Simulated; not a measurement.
# Which axis? Three views of CaCl₂

CaCl₂ in the tetragonal space group P4₂/mnm; a = 6.593 Å and c = 4.263 Å. The picture shows the structure after relaxing cell and atoms with RPBE.

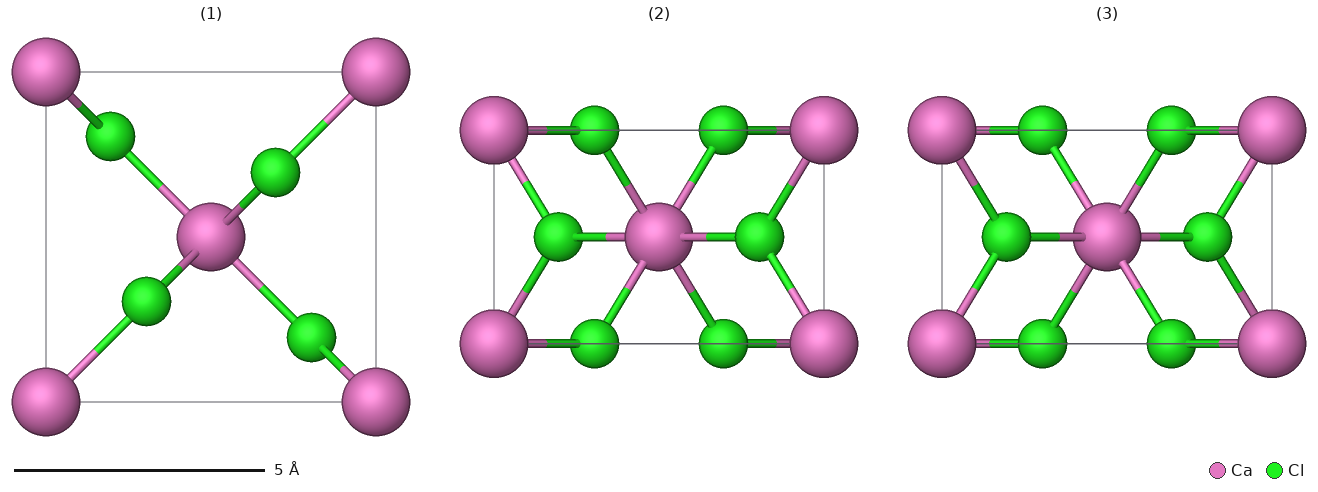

**Which panel looks down c?** Panel (1). Down c the outline of a tetragonal cell is a square, 6.59 Å on a side. The other two show rectangles of 6.59 by 4.26 Å.

Atoms that lie behind one another merge in such a view: the 15 balls drawn show at 11 places down a, 11 places down b and 9 places down c.

Cost of the run (cell relaxation, RPBE, CaCl2, 6 atoms, k-mesh 4×4×6, cutoff 420 eV): 15 s of wall time on 8 threads of Arm Neoverse V1, shared host.
